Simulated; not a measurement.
# KPF₆: density of states by element and shell

KPF₆ in the trigonal space group R3̄m, a = 5.147 Å and c = 14.010 Å. Calculated with the r²SCAN functional (a plane-wave cutoff of 500 eV and 6 × 6 × 6 k-points); the density of states was taken on 10 × 10 × 10 k-points. Zero is the top of the valence band. Bands go on below the plot. Much of the empty weight without a curve is what the projection leaves unassigned; part of that should be K 3d, which it lacks.

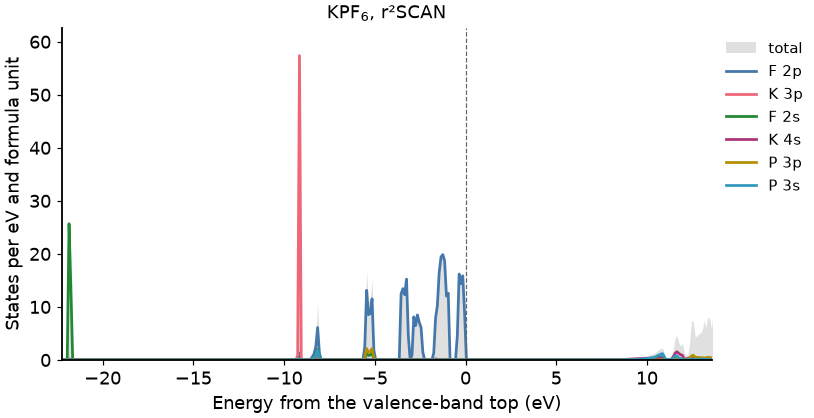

The uppermost 1 eV of the filled states is F 2p alone. Above the gap of 8.6 eV, the first 1.5 eV of empty states are a mix of K 4s (47 %), P 3s (22 %) and F 2s (14 %). The highest peak of filled states in the plot, at about −9.2 eV, is almost purely K 3p (97 %).

r²SCAN as a rule gives too small a gap. The run says nothing on whether this crystal structure is the stable one.

The run (SCF, bands and DOS, r2SCAN, KPF6, 8 atoms, k-mesh 6×6×6, cutoff 500 eV, dense mesh 10×10×10) took 50 s on 2 threads of Arm Neoverse V1, shared host.
